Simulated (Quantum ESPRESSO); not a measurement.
# Neighbours in BN, shell by shell

BN (space group Cm, No. 8), with a = 4.337 Å, b = 2.507 Å, c = 4.062 Å and β = 122.1°. Cell and atoms were relaxed with PBEsol in Quantum ESPRESSO.

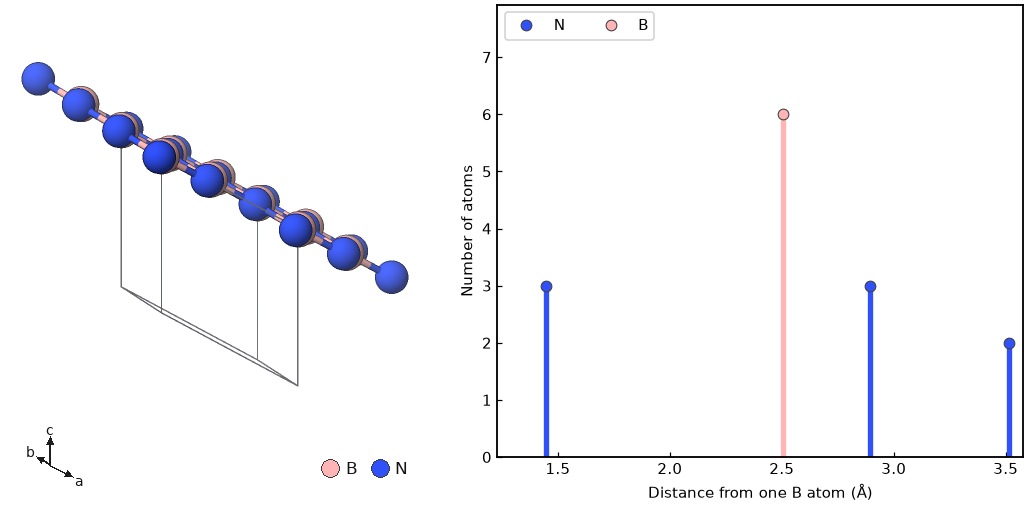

Counting outward from one B, the atoms come in shells: 3 N at 1.45 Å, 6 B at 2.51 Å, 3 N at 2.89 Å and 2 N at 3.51 Å. A pair distribution function has its peaks at these distances, each broadened by the atoms' motion. The nearest other B atoms lie 2.51 Å away, 1.73 times as far as the first shell.

| distance (Å) | element | atoms |
| --- | --- | --- |
| 1.446 | N | 3 |
| 2.505 | B | 6 |
| 2.893 | N | 3 |
| 3.514 | N | 2 |

This is not the usual form of BN, which has the space group P6₃/mmc.

Cost of the run (Quantum ESPRESSO's pw.x, cell relaxation, PBEsol, BN, 2 atoms, k-mesh 8×8×8, cutoff 45 Ry): 41 s of wall time on 4 MPI ranks of Arm Neoverse V2, shared host.

[This study's Quantum ESPRESSO runs used version 7.5.]
